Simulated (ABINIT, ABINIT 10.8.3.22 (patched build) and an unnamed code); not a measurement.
# Excitons of BeTe (F-43m): kernels and approximations

Wanted: excitons and ε₂ of BeTe (F-43m), with cost.

Main program and level: ABINIT 10.8.3.22 (patched build) and the unnamed code; LDA and many-body steps on it, plane waves.

The database entry behind the starting cell differs from later determinations by our own check (an axis about 1.5 % short against later determinations), so it need not match the best structure at ambient conditions.

**1. Starting point**

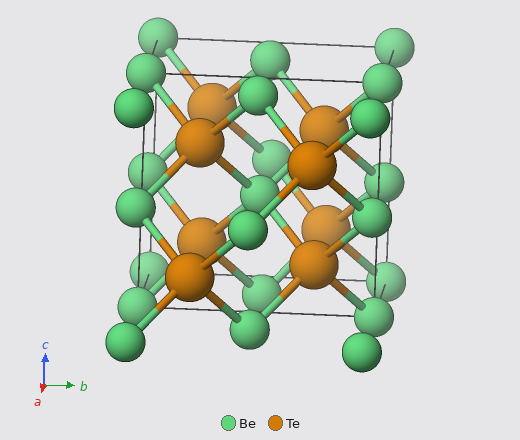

Start, viewed slightly off an axis; beryllium green, tellurium orange. 2×1×1 cells are drawn. This picture shows the conventional cell, with its axes. Bonds to atoms that aren't drawn are left out. Some periodic images of atoms are drawn too.

The cell and positions come from the Crystallography Open Database and are kept as given unless a step says otherwise. Spin-orbit coupling is left out unless a step names it.

**2. Empty states on the mesh, 4×4×4 mesh, 34 bands**

This step: ABINIT 10.8.3.22 (patched build); DFT, LDA, plane waves, norm-conserving pseudopotentials.

The sums over transitions need many empty states on a uniform mesh; this step solves for them.

The input, run.abi:

```
acell 3*1.0 Angstrom
rprim 
  0.000000000000 2.770000000000 2.770000000000
  2.770000000000 0.000000000000 2.770000000000
  2.770000000000 2.770000000000 -0.000000000000
ntypat 2
znucl 4 52
natom 2
typat 1 2
xred 
  0.000000000000 0.000000000000 0.000000000000
  0.250000000000 0.250000000000 0.250000000000
pp_dirpath "pseudos"
pseudos "Be.upf, Te.upf"
ecut 38
ngkpt 4 4 4
nshiftk 1
shiftk 0 0 0
kptopt 1
chksymbreak 0
iscf -2
irdden 1
istwfk *1
nband 34
nbdbuf 4
tolwfr 1e-09
nstep 60
prtvol 0
indata_prefix "in"
outdata_prefix "out"
tmpdata_prefix "tmp"
```

On the command line:

```console
> abinit run.abi > log
```

Numbers of over 12 decimals in the logs are rounded to 6 here.

The program printed:

```text
.Version 10.8.3.22 of ABINIT. v10.8.2 released Aug 2026.

 Symmetries : space group F-4 3 m (#216); Bravais cF (face-center cubic)
[... echo of the input left out ...]
== DATASET  1 ==================================================================
-   mpi_nproc: 1, omp_nthreads: -1 (-1 if OMP is not activated)

--- !DatasetInfo
iteration_state: {dtset: 1, }
dimensions: {natom: 2, nkpt: 8, mband: 34, nsppol: 1, nspinor: 1, nspden: 1, mpw: 3250, }
cutoff_energies: {ecut:  38.0, pawecutdg:  -1.0, }
[...]
0.55641    0.58561    0.58561    0.58561    0.72372    1.06470    1.06470    1.06470
   1.14236    1.14236    1.14236    1.22050    1.22050    1.22050    1.25161    1.25161
   1.50353    1.50385
 prteigrs : prtvol=0 or 1, do not print more k-points.

== END DATASET(S) ==============================================================
================================================================================

 -outvars: echo values of variables after computation  --------
            nband          34
             nkpt           8
          spgroup         216
 [... the other variables as echoed above ...]

 Calculation completed.
```

It took 15 s on 1 MPI rank of Arm Neoverse V1, shared host; peak memory 0.07 GiB.

This step gave:

| Quantity | Value |
| --- | --- |
| gap | 1.775 eV |
| k of the valence top | 0, 0, 0 |
| k of the conduction bottom | 0.5, 0.5, 0 |
| least direct gap | 3.600 eV |
| k points computed | 8 |
| lowest point of the top converged band, above the valence top | 27.35 eV |

On this mesh the gap is 1.775 eV.

The density comes from a self-consistent run that is not shown.

**3. Screening, 4×4×4 mesh, 30 bands, screening to 98 eV**

The RPA dielectric matrix is built and inverted for each q.

This step: RPA screening on LDA, plane waves, norm-conserving pseudopotentials.

Changes to run.abi since step 2:

```diff
@@ -20,10 +20,11 @@
 chksymbreak 0
-iscf -2
-irdden 1
 istwfk *1
-nband 34
-nbdbuf 4
-tolwfr 1e-09
-nstep 60
-prtvol 0
+occopt 1
+irdwfk 1
+optdriver 3
+nband 30
+ecuteps 3.6
+inclvkb 2
+awtr 1
+symchi 1
 indata_prefix "in"
```

On the command line:

```console
> abinit run.abi > log
```

The program printed:

```text
.Version 10.8.3.22 of ABINIT. v10.8.2 released Aug 2026.

 Symmetries : space group F-4 3 m (#216); Bravais cF (face-center cubic)
[... echo of the input left out ...]
== DATASET  1 ==================================================================
-   mpi_nproc: 1, omp_nthreads: -1 (-1 if OMP is not activated)

--- !DatasetInfo
iteration_state: {dtset: 1, }
dimensions: {natom: 2, nkpt: 8, mband: 30, nsppol: 1, nspinor: 1, nspden: 1, mpw: 3250, }
cutoff_energies: {ecut:  38.0, pawecutdg:  -1.0, }
[...]
--------------------------------------------------------------------------------
[... chi0 elements left out ...]
 For q-point:  0.000010 0.000020 0.000030
  dielectric constant =   9.2442
  dielectric constant without local fields =  10.5246

  Average fulfillment of the sum rule on Im[epsilon] for q-point    1 :     33.27  [%]
[... wings left out ...]
  q-point number  2        q = ( 0.250000, 0.000000, 0.000000) [r.l.u.]
--------------------------------------------------------------------------------
[... chi0 elements left out ...]
  Average fulfillment of the sum rule on Im[epsilon] for q-point    2 :     51.92  [%]

 [... 6 further q-points ...]
```

Elapsed: 12 s, on 1 MPI rank; peak memory 0.19 GiB.

This step gave:

```yaml
eps_infinity_with_local_fields_on_this_mesh_along_the_program_s_q_direction: 9.244
the_same_without_local_fields: 10.52
plasma_frequency: 25.47 eV
plane_waves_in_the_screening_matrix: 89
```

Local fields lower ε∞ by 12 %. On a Γ-centred mesh this coarse the value itself is usually too large, while a short band sum pulls it down.

**4. Self-energy, 4×4×4 mesh, 30 bands, screening to 98 eV**

The self-energy is evaluated for the states that the input lists, and the levels follow from it, in one-shot runs by the linearised quasiparticle equation.

This step: G0W0 on LDA, plane waves, norm-conserving pseudopotentials.

Changes to run.abi since step 3:

```diff
@@ -23,8 +23,17 @@
 irdwfk 1
-optdriver 3
+optdriver 4
 nband 30
+gwcalctyp 0
+ecutsigx 38
+symsigma 1
+nkptgw 2
+kptgw 
+  0.0000000000 0.0000000000 0.0000000000
+  0.5000000000 0.5000000000 0.0000000000
+bdgw 
+  8 13
+  9 12
 ecuteps 3.6
-inclvkb 2
-awtr 1
-symchi 1
+irdscr 1
+ppmodel 1
 indata_prefix "in"
```

On the command line:

```console
> abinit run.abi > log
```

The program printed:

```text
.Version 10.8.3.22 of ABINIT. v10.8.2 released Aug 2026.

 Symmetries : space group F-4 3 m (#216); Bravais cF (face-center cubic)
[... echo of the input left out ...]
== DATASET  1 ==================================================================
-   mpi_nproc: 1, omp_nthreads: -1 (-1 if OMP is not activated)

--- !DatasetInfo
iteration_state: {dtset: 1, }
dimensions: {natom: 2, nkpt: 8, mband: 30, nsppol: 1, nspinor: 1, nspden: 1, mpw: 3250, }
cutoff_energies: {ecut:  38.0, pawecutdg:  -1.0, }
[...]
Band     E0 <VxcDFT>   SigX SigC(E0)      Z dSigC/dE  Sig(E)    E-E0       E
[...]
11   6.252  -9.265  -4.980  -3.300   0.819  -0.221  -8.458   0.807   7.059
       12   7.107  -9.984  -5.491  -3.329   0.813  -0.230  -9.038   0.947   8.053

== END DATASET(S) ==============================================================
================================================================================

 -outvars: echo values of variables after computation  --------
           etotal      0.0000000000E+00
            nband          30
             nkpt           8
          spgroup         216
 [... the other variables as echoed above ...]

 Calculation completed.
```

Wall time 4.8 s (1 MPI rank); peak memory 0.23 GiB.

This step gave:

| Quantity | Value |
| --- | --- |
| G0W0 gap on the points computed | 3.024 eV |
| starting gap on the mesh | 1.775 eV |
| k of the valence top | 0, 0, 0 |
| k of the conduction bottom | 0.5, 0.5, 0 |
| least direct G0W0 gap on the computed points | 5.187 eV |

The gap on the mesh goes from 1.77 eV to 3.02 eV, a correction of +1.25 eV.

The gap opens by 1.249 eV; the next steps shift the empty bands rigidly by 1.249 eV. The least direct G0W0 gap is 5.187 eV, so this shift leaves the direct transitions −0.34 eV off.

**5. Excitons**

Light makes an electron and a hole together. The Bethe-Salpeter equation adds their screened attraction and their exchange, in a window of bands around the gap.

This step: Bethe-Salpeter equation on LDA with a scissors shift, plane waves, norm-conserving pseudopotentials.

Changes to run.abi since step 4:

```diff
@@ -23,17 +23,17 @@
 irdwfk 1
-optdriver 4
-nband 30
-gwcalctyp 0
-ecutsigx 38
-symsigma 1
-nkptgw 2
-kptgw 
-  0.0000000000 0.0000000000 0.0000000000
-  0.5000000000 0.5000000000 0.0000000000
-bdgw 
-  8 13
-  9 12
+optdriver 99
+bs_calctype 1
+mbpt_sciss 1.249 eV
+bs_loband 8
+nband 14
+bs_exchange_term 1
+bs_coulomb_term 11
+bs_coupling 0
+bs_algorithm 1
+bs_freq_mesh 0 11 0.1 eV
+zcut 0.15 eV
 ecuteps 3.6
+ecutwfn 19
+inclvkb 2
 irdscr 1
-ppmodel 1
 indata_prefix "in"
```

On the command line:

```console
> abinit run.abi > log
```

The program printed:

```text
.Version 10.8.3.22 of ABINIT. v10.8.2 released Aug 2026.

 Symmetries : space group F-4 3 m (#216); Bravais cF (face-center cubic)
[... echo of the input left out ...]
== DATASET  1 ==================================================================
-   mpi_nproc: 1, omp_nthreads: -1 (-1 if OMP is not activated)

--- !DatasetInfo
iteration_state: {dtset: 1, }
dimensions: {natom: 2, nkpt: 8, mband: 14, nsppol: 1, nspinor: 1, nspden: 1, mpw: 1158, }
cutoff_energies: {ecut:  19.0, pawecutdg:  -1.0, }
electrons: {nelect:   2.00000000E+01, charge:   0.00000000E+00, occopt:   1.00000000E+00, tsmear:   1.00000000E-02, }

 Exciton: Calculation of dielectric properties by solving the Bethe-Salpeter equation
 in frequency domain and reciprocal space on a transitions basis set.
 Based on a program developed by L. Reining, V. Olevano, F. Sottile,
 S. Albrecht, and G. Onida. Incorporated in ABINIT by M. Giantomassi.

.Using double precision arithmetic ; gwpc =  8

[... cell and pseudopotentials left out ...]
--------------------------------------------------------------------------------

 ==== K-mesh for the wavefunctions ====
 Number of points in the irreducible wedge :     8
[... list of points left out ...]
 Together with 24 symmetry operations and time-reversal symmetry
 yields    64 points in the full Brillouin Zone.

 ==== Q-mesh for the screening function ====
 Number of points in the irreducible wedge :     8
[... list of points left out ...]
 Together with 24 symmetry operations and time-reversal symmetry
 yields    64 points in the full Brillouin Zone.

 vcoul_init : cutoff-mode = AUXILIARY_FUNCTION
 q-points for optical limit:   1
     1)      0.000010    0.000020    0.000030
 setmesh: FFT mesh size selected  =    24x   24x   24
          total number of points  =        13824

 ==== Fundamental parameters for the solution of the Bethe-Salpeter equation: ====
 Algorithm: Direct diagonalization.
 Dimension of the v, W matrices,  npweps  = 89
 Cutoff for the wavefunctions,    npwwfn  = 1139
 Number of k-points in the IBZ,   nkibz   = 8
 Highest empty band included,     nband   = 14
 === Spin UP ===
 Number of resonant transitions          768
 Lowest occupied state                   8
 Highest occupied state                  10
 Lowest unoccupied state                 11
 Highest unoccupied state                14
 Minimum frequency [eV]           Emin    =   0.00
 Maximum frequency [eV]           Emax    =  11.00
 Frequency step [eV]              dE      =   0.10
 Lorentzian broadening [eV]       eta     =   0.15
 RPA L0 with KS energies and KS wavefunctions
 Scissors operator energy [eV] =          1.25
 Local fields effects (v term) included
 Excitonic effects (W term) included
 Full W_GG' included
 W is read from an external SCR file
 Resonant-only calculation (Hermitian case)

 Calculating epsilon_Macro(q-->0,w), along the following directions:
 q = (  0.961985  0.000000  0.000000) [r.l.u.]
 q = (  0.000000  0.961985  0.000000) [r.l.u.]
 q = (  0.000000  0.000000  0.961985) [r.l.u.]
 q = (  0.000000  0.833103  0.833103) [r.l.u.]
 q = (  0.833103  0.000000  0.833103) [r.l.u.]
 q = (  0.833103  0.833103  0.000000) [r.l.u.]
 Number of electrons calculated from density =   19.9389; Expected =   20.0000
 average of density, n =  0.069508
 r_s =    1.5088
 omega_plasma =   25.4316 [eV]

. Writing resonant excitonic Hamiltonian on file out_BSR; file size=   0.00 [Gb].
 Direct diagonalization of the resonant excitonic Hamiltonian, Matrix size= 768
. Using LAPACK sequential version.
 Excitonic eigenvalues in eV up to n=   32
   4.52088   4.52159   4.52288   4.53978   4.54088   4.54248   4.54492   4.54565
   4.56957   4.91041   4.91886   4.91997   5.03848   5.04232   5.04367   5.06654
   5.06702   5.09102   5.09390   5.09454   5.09496   5.09587   5.09652   5.10803
   5.10888   5.10954   5.11092   5.11147   5.25898   5.26313   5.26401   5.27362

 First excitonic eigenvalue=    4.52 [eV]
 Last  excitonic eigenvalue=   16.31 [eV]

 GW  direct gap       4.85  0.00 [eV]
 EXC direct gap       4.52  0.00 [eV]
 EXC binding energy   0.33  0.00 [eV]

 Excitonic eigenvalues up to the GW energy gap [eV]
  1 (  4.52  0.00)
  2 (  4.52  0.00)
  3 (  4.52  0.00)
  4 (  4.54  0.00)
  5 (  4.54  0.00)
  6 (  4.54  0.00)
  7 (  4.54  0.00)
  8 (  4.55  0.00)
  9 (  4.57  0.00)

 Macroscopic dielectric function:
 omega [eV] <KS_RPA_nlf>  <GW_RPA_nlf>  <BSE>
   0.0000  10.2436   0.0000   8.3516   0.0000   9.1546   0.0000
   0.1000  10.2477   0.0124   8.3536   0.0060   9.1574   0.0084
   0.2000  10.2601   0.0248   8.3596   0.0120   9.1657   0.0168
   0.3000  10.2807   0.0375   8.3697   0.0181   9.1797   0.0253
   0.4000  10.3098   0.0503   8.3837   0.0243   9.1994   0.0339
   0.5000  10.3475   0.0634   8.4019   0.0305   9.2248   0.0427
   0.6000  10.3941   0.0770   8.4243   0.0368   9.2561   0.0516
   0.7000  10.4498   0.0910   8.4509   0.0433   9.2935   0.0608
   0.8000  10.5149   0.1056   8.4819   0.0499   9.3370   0.0703
   0.9000  10.5900   0.1209   8.5173   0.0567   9.3870   0.0802

 Writing KS-RPA macroscopic dielectric function without local fields to file: out_RPA_NLF_MDF
 Writing GW-RPA macroscopic dielectric function without local fields to file: out_GW_NLF_MDF
 Writing EXC Macroscopic dielectric function to file: out_EXC_MDF

== END DATASET(S) ==============================================================
================================================================================

 -outvars: echo values of variables after computation  --------
           etotal      0.0000000000E+00
            nband          14
             nkpt           8
          spgroup         216
 [... the other variables as echoed above ...]

 Calculation completed.
```

It took 50 s on 1 MPI rank; peak memory 0.09 GiB.

This step gave:

```
direct gap of the transition levels                            : 4.850 eV
transitions in the window                                      : 768
first strong exciton (over a fiftieth of the strongest listed) : 4.540 eV
lowest state                                                   : 4.521 eV
binding of the lowest state below the direct gap               : 0.3287 eV
Coulomb term of one mesh cell                                  : 0.3169 eV
```

The binding is 1.0 times the screened Coulomb term of one mesh cell (0.32 eV), so it is not shown settled.

The lowest state lies at 4.521 eV, 0.329 eV under the direct gap.

Lines within 3 meV are set at the lowest of them, and the highest group, which the list may cut short, is left out; lines within 3 meV are set at the lowest of them, and the highest group, which the list may cut short, is left out. Lines of the exciton spectrum (strongest = 100):

```csv
position (eV),lines merged,"oscillator strength, relative"
4.521,3,1.3
4.540,5,65
4.570,1,0.0
4.910,1,56
4.919,2,100
5.038,1,0.0
```

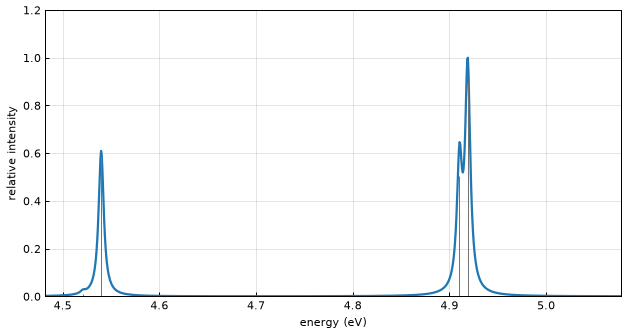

The exciton spectrum, broadened with Lorentzians of width 0.0065 eV; bars mark the lines.

The ε₂ has structure finer than the step of the table below, so its rows give means over 1 eV, whole bins alone (the curve runs from 0 to 10.9 eV). Peaks (eV: height): BSE 4.9: 46.2, 5.9: 37.8; no electron-hole interaction 5.4: 31.9, 6.3: 56.7; Kohn-Sham, no shift 4.2: 31.3, 5.0: 52.5.

Mean over the three Cartesian directions of q; broadening 0.15 eV; transition window only. Limits: finite bands, cutoff and mesh; exchange with frozen shells missing; no spin-orbit coupling; coarse k mesh; exciton not shown settled in the k mesh. ε₂ against photon energy; means over each step:

```csv
photon energy (eV),BSE,no electron-hole interaction,"Kohn-Sham, no shift"
1,0.0927,0.0648,0.141
2,0.241,0.158,0.413
3,0.636,0.354,2.17
4,5.01,1.17,19.6
5,28.4,13.8,30.0
6,21.6,31.4,8.65
7,5.66,13.1,2.20
8,1.86,3.03,1.30
9,1.13,1.27,3.08
10,2.98,2.88,2.62
```

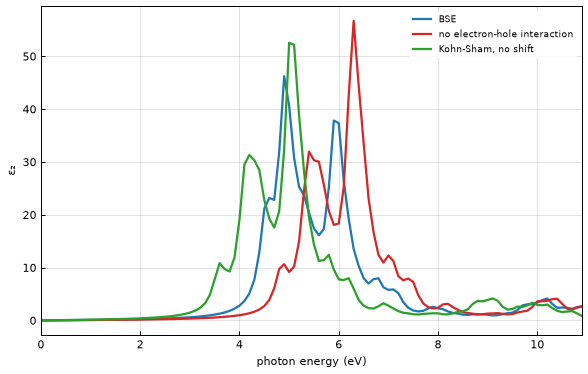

ε₂, plotted against photon energy.

**6. Triplet (no exchange term)**

Changes to run.abi since step 5:

```diff
@@ -28,3 +28,3 @@
 nband 14
-bs_exchange_term 1
+bs_exchange_term 0
 bs_coulomb_term 11
@@ -32,3 +32,3 @@
 bs_algorithm 1
-bs_freq_mesh 0 11 0.1 eV
+bs_freq_mesh 0 9 0.05 eV
 zcut 0.15 eV
```

On the command line:

```console
> abinit run.abi > log
```

The program printed:

```text
.Version 10.8.3.22 of ABINIT. v10.8.2 released Aug 2026.

 Symmetries : space group F-4 3 m (#216); Bravais cF (face-center cubic)
[... echo of the input left out ...]
== DATASET  1 ==================================================================
-   mpi_nproc: 1, omp_nthreads: -1 (-1 if OMP is not activated)

--- !DatasetInfo
iteration_state: {dtset: 1, }
dimensions: {natom: 2, nkpt: 8, mband: 14, nsppol: 1, nspinor: 1, nspden: 1, mpw: 1158, }
cutoff_energies: {ecut:  19.0, pawecutdg:  -1.0, }
electrons: {nelect:   2.00000000E+01, charge:   0.00000000E+00, occopt:   1.00000000E+00, tsmear:   1.00000000E-02, }

 Exciton: Calculation of dielectric properties by solving the Bethe-Salpeter equation
 in frequency domain and reciprocal space on a transitions basis set.
 Based on a program developed by L. Reining, V. Olevano, F. Sottile,
 S. Albrecht, and G. Onida. Incorporated in ABINIT by M. Giantomassi.

.Using double precision arithmetic ; gwpc =  8

[... cell and pseudopotentials left out ...]
--------------------------------------------------------------------------------

 ==== K-mesh for the wavefunctions ====
 Number of points in the irreducible wedge :     8
[... list of points left out ...]
 Together with 24 symmetry operations and time-reversal symmetry
 yields    64 points in the full Brillouin Zone.

 ==== Q-mesh for the screening function ====
 Number of points in the irreducible wedge :     8
[... list of points left out ...]
 Together with 24 symmetry operations and time-reversal symmetry
 yields    64 points in the full Brillouin Zone.

 vcoul_init : cutoff-mode = AUXILIARY_FUNCTION
 q-points for optical limit:   1
     1)      0.000010    0.000020    0.000030
 setmesh: FFT mesh size selected  =    24x   24x   24
[...]
average of density, n =  0.069508
 r_s =    1.5088
 omega_plasma =   25.4316 [eV]

. Writing resonant excitonic Hamiltonian on file out_BSR; file size=   0.00 [Gb].
 Direct diagonalization of the resonant excitonic Hamiltonian, Matrix size= 768
. Using LAPACK sequential version.
 Excitonic eigenvalues in eV up to n=   32
   4.48638   4.48988   4.49181   4.49860   4.49999   4.50152   4.50907   4.51358
   4.51447   4.81804   4.83390   4.83477   5.00808   5.01152   5.01418   5.05101
   5.05161   5.06802   5.07172   5.07326   5.09201   5.09304   5.09362   5.10733
   5.10788   5.10841   5.10924   5.11035   5.24271   5.24573   5.24629   5.24946

 First excitonic eigenvalue=    4.49 [eV]
 Last  excitonic eigenvalue=   16.29 [eV]

 GW  direct gap       4.85  0.00 [eV]
 EXC direct gap       4.49  0.00 [eV]
 EXC binding energy   0.36  0.00 [eV]

 Excitonic eigenvalues up to the GW energy gap [eV]
  1 (  4.49  0.00)
  2 (  4.49  0.00)
  3 (  4.49  0.00)
[...]
11 (  4.83  0.00)
 12 (  4.83  0.00)

 Macroscopic dielectric function:
 omega [eV] <KS_RPA_nlf>  <GW_RPA_nlf>  <BSE>
   0.0000  10.2436   0.0000   8.3516   0.0000   9.7933   0.0000
   0.0500  10.2446   0.0062   8.3521   0.0030   9.7941   0.0051
   0.1000  10.2477   0.0124   8.3536   0.0060   9.7966   0.0102
[...]
0.4000  10.3098   0.0503   8.3837   0.0243   9.8476   0.0411
   0.4500  10.3276   0.0568   8.3923   0.0274   9.8621   0.0464

 Writing KS-RPA macroscopic dielectric function without local fields to file: out_RPA_NLF_MDF
 Writing GW-RPA macroscopic dielectric function without local fields to file: out_GW_NLF_MDF
 Writing EXC Macroscopic dielectric function to file: out_EXC_MDF

== END DATASET(S) ==============================================================
================================================================================

 -outvars: echo values of variables after computation  --------
           etotal      0.0000000000E+00
            nband          14
             nkpt           8
          spgroup         216
 [... the other variables as echoed above ...]

 Calculation completed.
```

Elapsed: 48 s, on 1 MPI rank; peak memory 0.09 GiB.

The lowest triplet lies at 4.486 eV; without spin-orbit coupling triplets are dark, so no spectrum is read.

[end of part 1 of 3]

[Paths, hosts, dates, memory and timing lines, banners, echoed tables and standing remarks are left out of the program output.]

[Logs are printed without paths, hosts, clocks, repeated set-up lines and the standing remarks that a program may print on its own settings, such as how far it seeks lower states.]

[Runs of the session that timed out or met a known fault of the program may be left out.]

[Hosts, paths, dates, database ids (printed as entryN), source tags and the programs' standing remarks are cut or masked in the printed files.]

[G0W0 gaps are taken among the corrected bands and points alone; a level outside them can change the order at an edge.]

[Where the unnamed code stands beside ABINIT at settings called matched, ABINIT's density can come from a denser mesh and the files from another edition; pairs whose starting gaps differed by over 0.03 eV were left out, so agreement reads better than it is.]
